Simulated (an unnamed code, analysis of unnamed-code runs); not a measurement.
# Si_Al in Al2O3 (R-3c), charge +1, part 2 of 2

One charge state (+1) of a substitutional impurity in Al2O3 (R-3c), run in a cell of 80 host atoms with 1 Al taken out and 1 Si put in.

unnamed code; plane-wave PAW DFT, PBE; relaxation and single points of a defect supercell at fixed charge in a uniform background.

So far: The starting structure; Geometry, PBE.

### Step 3. Levels and charges at this geometry

Level of this step: plane-wave PAW DFT, PBE; single point of a charged defect supercell on the structure relaxed with PBE; PAW set soft_1 (unnamed code).

This run also reports how far each state near the gap is spread.

Input file qp1.point/input.yaml:

```yaml
crystal:
  checkpoint: "../qp1.relax_smeared.run"
  host: checkpoint
total_charge: 1
basis:
  ecutwfc: 420
  xc_grid: 2
hamiltonian:
  xc: pbe
  pseudopotentials: { kind: paw, paw: { folder: soft_1 } }
kpoints:
  mp_grid: { grid: [1, 1, 1] }
scf:
  occupations: { method: fermi_dirac, width: 0.01 }
  max_iter: 100
output:
  forces: true
  eigenvalues: true
  charged_corrections:
    epsilon: [3.29, 3.29, 3.26]
    static_epsilon: [9.66, 9.66, 11.75]
    defect_position: [0.426056, 0.426056, 0.426056]
  eigenstates: { localisation: true }
  populations: true
  band_densities: [{ bands: [v1, v1] }, { bands: [c1, c1] }]
  write_density: true
  write_potential: true
  volumetric_format: npy
checkpoint:
  read: "../qp1.relax_smeared.run"
  write: "../qp1.point.run"
  compress: false
  write_wavefunctions: false
  write_every: 100000
```

Launch:

```console
> dft run input.yaml --threads 4 --pin off --max-ram 11304MiB --backend cpu --events-out ev --progress --plain --runs-dir out
```

Numbers of over 12 decimals in the logs are rounded to 6 here.

The log of the run:

```text
[...]
Warning: the atoms were moved onto the symmetric positions of the space group found under crystal.symmetry.tolerance 1.0e-5 (fractional; [...]
Warning: checkpoint.read: the run can stay near the saved state's solution: 56 site(s) moved relative to the saved geometry (max |Δs| = 6.345e-6 fractional); [...]
crystal.checkpoint: the structure is that of <dir>, a `relax` run, at its step 6: its result, under pbe at a charge of 1 e; 80 atoms read, 0 with a starting moment; crystal.structure_sha256 for this input is
[...]
Crystal: 80 atoms, lattice volume = 700.532 Å³
Basis set: ecut = 420 eV, 13721 PW (Γ), exchange–correlation on 144×144×144 points (8 copies of the dense FFT grid, shifted against one another)
Bands: 272, of which v1, the nominal top of the filled ones, is band 192 counted from 1 (191 counted from 0)
Symmetry: 3 space group operations
[...]
k-points: 1
[...]
SCF iter   1: F=—  HF=-44663.606313 eV  |F-HF|=—  |Δ(HF+E_count)|=         —  Δρ=1.52e-6  dr2=1.71e-8  ethr=1.13e-7  ⟨swp⟩=9.0  Hψ=2569  notcnv=0  defer=14
eigensolver tolerance schedule: the retry pair's looser diagonalisation over-reported the residual by 25364.66 of it (diagonalisation noise at 12.38 of the residual, at the tolerance the schedule requests for it); [...]
[...]
SCF iter   2: F=—  HF=-44663.606844 eV  |F-HF|=—  |Δ(HF+E_count)|=   5.32e-4  Δρ=1.28e-6  dr2=1.02e-8  ethr=4.46e-12  ⟨swp⟩=18.0  Hψ=2110  notcnv=0
SCF iter   3: F=-44663.606844 eV  HF=-44663.606844 eV  |F-HF|=2.69e-10  |Δ(HF+E_count)|=  7.42e-10  Δρ=5.67e-7  dr2=2.81e-9  ethr=2.64e-12  ⟨swp⟩=5.0  Hψ=1391  notcnv=0
SCF 1 converged in 3 iterations: F = -44663.606844 eV  dr2 = 2.81e-9
[...]
SCF converged after 3 iterations
Free energy (F): -44663.606844 eV
[...]
Internal energy: -44663.606844 eV  (E = F + TS)
E sigma→0 (E₀):  -44663.606844 eV
Fermi energy:    10.233748 eV
[...]
--- Forces (eV/Å), atoms counted from 1 ---
  atom   1  Al    -0.00000000    -0.00000000     0.00124368
  atom   2  Si     0.00000000    -0.00000000     0.00081312
  [... 15 atoms left out ...]
  atom  18  O     -0.00103139     0.00137634    -0.00270974
  [... 1 atom left out ...]
  atom  20  O      0.00007801     0.00014634     0.00283939
  [... 4 atoms left out ...]
  atom  25  O      0.00170764     0.00020503    -0.00270974
  atom  26  O      0.00008773    -0.00014072     0.00283939
  [... 6 atoms left out ...]
  atom  33  Al     0.00103312     0.00085906    -0.00069547
  [... 13 atoms left out ...]
  atom  47  O     -0.00067626    -0.00158138    -0.00270974
  [... 1 atom left out ...]
  atom  49  O     -0.00016573    -0.00000561     0.00283939
  [... 13 atoms left out ...]
  atom  63  Al     0.00022741    -0.00132423    -0.00069547
  [... 17 atoms left out ...]
  max |Σ_I F_I| component: 4.06e-6 eV/Å
[...]
F Makov-Payne    = n/a  (the rows are of the electrons' constant alone; dft place-levels tells what screens the charge)
[...]
--- Band table (eV) ---
[...]
--- Löwdin populations: 80 sites ---
  site symbol       q [e]
     0     Al      1.7106
     1     Si      2.4270
  [... 15 atoms left out ...]
    17      O      6.7420
  [... 1 atom left out ...]
    19      O      6.7276
  [... 4 atoms left out ...]
    24      O      6.7420
    25      O      6.7276
  [... 6 atoms left out ...]
    32     Al      1.7193
  [... 13 atoms left out ...]
    46      O      6.7420
  [... 1 atom left out ...]
    48      O      6.7276
  [... 13 atoms left out ...]
    62     Al      1.7193
  [... 17 atoms left out ...]
  spilling = 0.007626 (of n_electrons = 384.000000)
--- Band densities, each state counted as filled ---
  window                                       electrons  max residual (eV)  cut levels
  bands: [v1, v1]                               2.000000             3.2e-9           0
  bands: [c1, c1]                               2.000000             7.2e-5           0
```

Run time: 7.3 s. Hardware: 4 threads of Arm Neoverse V2, shared host; peak memory 0.92 GiB.

In the SCF lines HF is the Harris–Foulkes energy and dr2 the Hartree energy of the density residual, in eV; the loop may stop once dr2 is under the threshold and the program's other checks hold. Hψ counts applications of the Hamiltonian.

States next to the filling edge at the first k-point, on the run's own zero (eigenstates.tsv). The participation number counts the atoms that a state is spread over, of 80; bands count from 0.

| spin | band | energy (eV) | occupation | participation | largest share on | share |
| --- | --- | --- | --- | --- | --- | --- |
| both | 186 | 7.152 | 2.00 | 34.0 | O19 | 0.05 |
| both | 187 | 7.153 | 2.00 | 24.9 | O45 | 0.11 |
| both | 188 | 7.153 | 2.00 | 24.9 | O17 | 0.09 |
| both | 189 | 7.326 | 2.00 | 48.6 | O40 | 0.03 |
| both | 190 | 7.326 | 2.00 | 48.6 | O69 | 0.03 |
| both | 191 | 7.366 | 2.00 | 48.8 | O19 | 0.03 |
| both | 192 | 13.101 | 0.00 | 76.4 | Si2 | 0.03 |
| both | 193 | 15.312 | 0.00 | 13.6 | Si2 | 0.23 |
| both | 194 | 15.654 | 0.00 | 71.1 | Si2 | 0.03 |
| both | 195 | 15.817 | 0.00 | 62.3 | Si2 | 0.06 |
| both | 196 | 16.240 | 0.00 | 72.9 | Al72 | 0.02 |

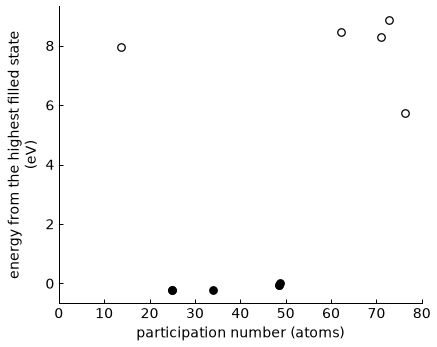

States next to the filling edge at the first k-point: energy against spread. Filled marks are occupied, open marks empty.

Under PBE at the zone centre alone, the highest filled state is spread over 49 of 80 atoms, and the lowest empty one, 5.73 eV above it, is spread over 76 of 80 atoms.

Valence electrons by atom (Löwdin), nearest atoms first, with the excess over far atoms of the same element, which can also hold differences between inequivalent host sites (the log counts sites from 0):

| atom | distance from the centre (Å) | electrons | excess |
| --- | --- | --- | --- |
| Si2 | 0.06 | 2.427 | - |
| O26 | 1.75 | 6.728 | -0.058 |
| O20 | 1.75 | 6.728 | -0.058 |
| O49 | 1.76 | 6.728 | -0.058 |
| O25 | 1.93 | 6.742 | -0.043 |
| O47 | 1.93 | 6.742 | -0.043 |
| O18 | 1.94 | 6.742 | -0.043 |
| Al1 | 2.74 | 1.711 | -0.008 |

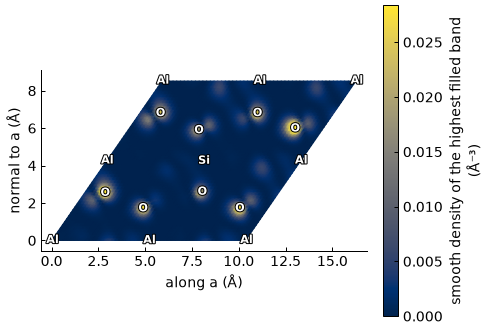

Smooth density of the highest filled band in the ac plane at fractional y = 0.426, through the centre, with atoms of Si and O and Al within 0.45 Å of it.

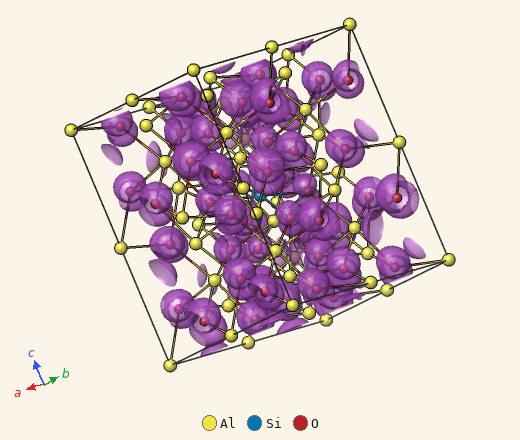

Surface of smooth density of the highest filled band = 0.0082 Å⁻³, which holds about 70 % of the integral of its size. Bonds to atoms that aren't drawn are left out.

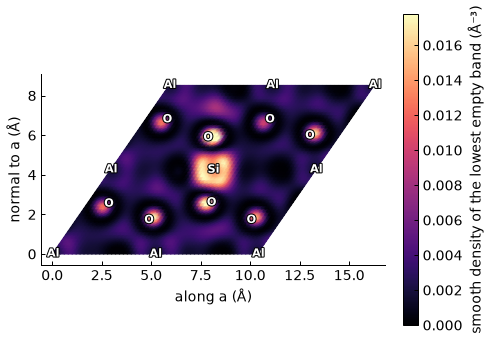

Smooth density of the lowest empty band in the ac plane at fractional y = 0.426, through the centre, with atoms of Si and O and Al within 0.45 Å of it.

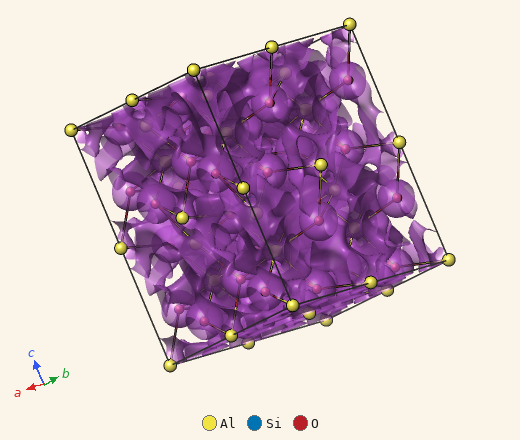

Surface of smooth density of the lowest empty band = 0.0027 Å⁻³, which holds about 70 % of the integral of its size. Bonds to atoms that aren't drawn are left out.

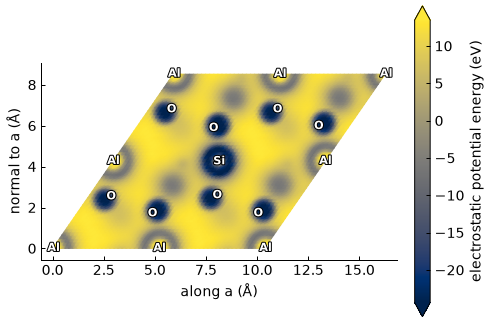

Electrostatic potential energy in the ac plane at fractional y = 0.426, through the centre, with atoms of Si and O and Al within 0.45 Å of it. With pseudopotentials it is smooth inside the atoms' cores, unlike the true potential.

From the caveats of place-levels on the PBE run of this state at the zone centre alone, each cut to its opening words:

- charge +1: it parts from the run at its places by a charge that spreads by about 3.2 Å along one vector (1.4 Å or more is wide), by its potential at epsilon [3.29, 3.29, [...]
- charge +1: its only k-point is the zone centre, where a defect's energies can be off by tenths of an eV or more

### Step 4. Outcome

```yaml
charge: +1
total_moment: none, the run has no spin polarisation
energy_gained_in_the_first_finished_relaxation_of_this_state_as_set_up: 3.13 eV, from the randomly displaced start
largest_displacement_from_the_ideal_sites: 0.12 Å
neighbours_of_si2: O 1.78, O 1.78, O 1.78, O 1.89, O 1.89, O 1.89 Å
move_of_si2_off_its_site: 0.06 Å
highest_filled_state_at_the_first_k_point: spread over 49 of 80 atoms
lowest_empty_state_at_the_first_k_point: 5.73 eV above it, spread over 76 of 80 atoms
```

**Reading.** At charge +1 the cell relaxes by 3.13 eV from its start (a figure that depends in part on that start) in its first finished relaxation; after the last one (PBE) atoms stand up to 0.12 Å from the ideal sites; at the first k-point the highest filled state is spread over 49 of 80 atoms and the lowest empty one lies 5.73 eV above it. place-levels (PBE) holds charge +1 at 0 μB, and puts (+1/0) at 5.48 eV above the valence top, with a gap of 5.85 eV. The energy fell by 3.133 eV from the randomly displaced start; against the sites as typed, O49 ends farthest off, by 0.12 Å, once the mean shift is taken out. Against a neutral run at the same places, place-levels reads the difference in charge as wide (3.21 Å where it is widest against the cell, wide from 1.37 Å); the carrier so read can be that of either run. Limits: sampling at the zone centre alone can move energies of charged and open-shell states by tenths of an eV or more in cells of this size; PBE makes the gap too small and tends to spread out bound carriers.

[Logs are printed without paths, hosts, clocks, repeated set-up lines and the standing remarks that a program may print on its own settings, such as how far it seeks lower states.]

[Hosts, paths, dates, database ids (printed as entryN), source tags and the programs' standing remarks are cut or masked in the printed files.]

[A defect's name tells the site on which it was built; relaxed atoms can leave that site.]

[For some hosts the program warned that the k-mesh of the response run may be too coarse for force constants and the static dielectric constant; such warnings are not shown here.]
